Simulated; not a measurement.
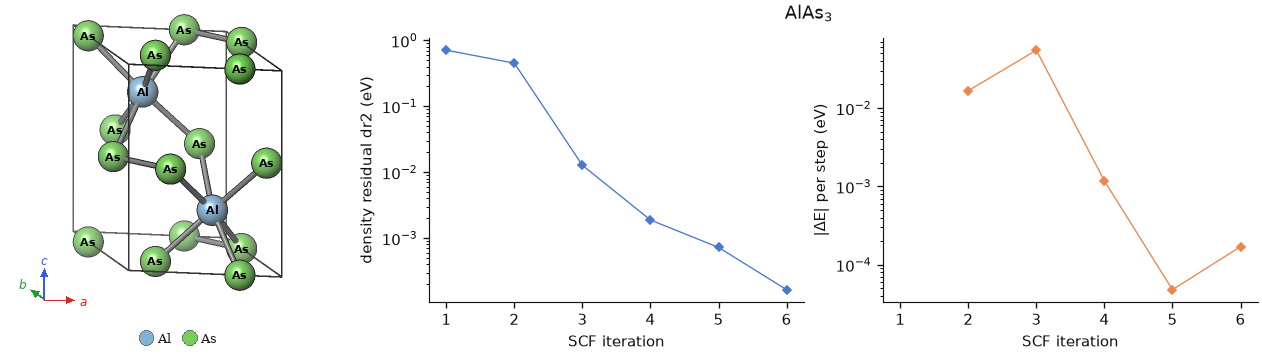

Beside the plot: the structure in its conventional cell.

The plot shows the SCF iterations of a calculation: density residual dr2, step-to-step change of the Harris–Foulkes energy.

AlAs$_{3}$ (8 atoms in the cell), run with an electronic-structure code.

```
crystal:
  lattice:
    - [5.2755223464, 0.0, 0.0]
    - [-2.6377611732, 4.5687363702, 0.0]
    - [0.0, 0.0, 7.2757227738]
  atoms:
    - { symbol: Al, position: [0.6666666667, 0.3333333333, 0.25] }
    - { symbol: Al, position: [0.3333333333, 0.6666666667, 0.75] }
    - { symbol: As, position: [0.2743255222, 0.2743255222, 0.0] }
    - { symbol: As, position: [0.7256744778, 0.7256744778, 0.5] }
    - { symbol: As, position: [0.2743255222, 0.0, 0.5] }
    - { symbol: As, position: [0.0, 0.7256744778, 0.0] }
    - { symbol: As, position: [0.7256744778, 0.0, 0.0] }
    - { symbol: As, position: [0.0, 0.2743255222, 0.5] }
basis:
  ecutwfc: 420
kpoints:
  mp_grid: { grid: [12, 12, 6] }
hamiltonian:
  xc: pbe
  dispersion: d3bj
  pseudopotentials: { kind: paw_fr }
scf:
  occupations: { method: gaussian, width: 0.1 }
  convergence: { dr2_threshold: 1.0e-05 }
output:
  forces: true
  eigenvalues: true
  stress: true
magnetization:
  noncollinear: true
  spin_orbit: true
```

Run as:
```bash
dft run input.yaml --threads 1 --pin off --max-ram 2560MiB --backend cpu --events-out ev --progress --plain --runs-dir out
```

### Did the calculation converge?

It was still iterating, at step 6, when the time limit ended it. The residual is still falling at the last step (down to 1.6 × 10⁻⁴).

### What is the residual at the start and at the end?

It starts near 0.7 and ends near 1.6 × 10⁻⁴ eV.

Time and hardware: the run behind this (8 atoms in its input) was stopped at its time limit after 6.7 min of wall time on one thread of Arm Neoverse V1, with a peak memory of 2.1 GiB. The host was shared with other jobs. The program was a development build.
